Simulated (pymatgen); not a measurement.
# Which structure gives this powder pattern?

A compound of magnesium and Ge in the ratio 2 : 1, with a density of 3.10 g/cm³, gives this powder pattern with Cu Kα radiation (1.5418 Å). What is its structure?

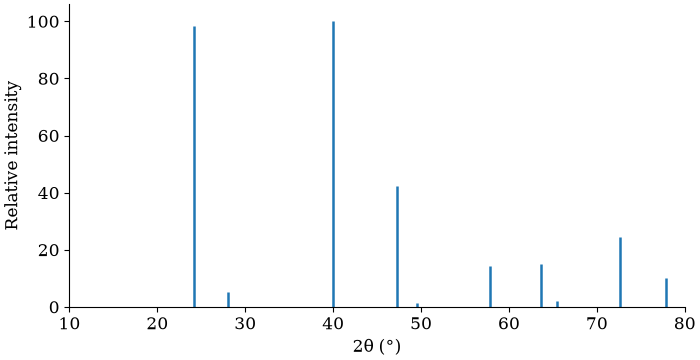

## Solution

1. With Cu Kα radiation (1.5418 Å) the first seven lines stand at 2θ = 24.17°, 27.98°, 39.98°, 47.27°, 49.51°, 57.83° and 63.59°. Their sin² θ stand to each other as 3, 4, 8, 11, 12, 16 and 19, sums of three squares. Only lines with all indices odd or all even occur, so the lattice is face-centred cubic, with a = 6.378 Å.
2. A formula unit weighs 121.2 g/mol. With the density of 3.10 g/cm³ the cell holds ρa³N_A/M = 4.00 of them, so four.
3. The four Ge atoms take the points of the face-centred lattice. Eight magnesium atoms fit where a cubic cell has eight equal places of high symmetry, at the quarters of its diagonals.

Mg₂Ge has the fluorite structure with the places of metal and nonmetal exchanged (antifluorite), space group Fm3̄m, a = 6.378 Å. Each magnesium atom has four Ge neighbours at √3a/4 = 2.76 Å. (The pattern is a simulation.)

Run time: 1.9 s on 1 thread of Arm Neoverse V1, shared host (pymatgen, X-ray powder pattern, Mg2Ge).
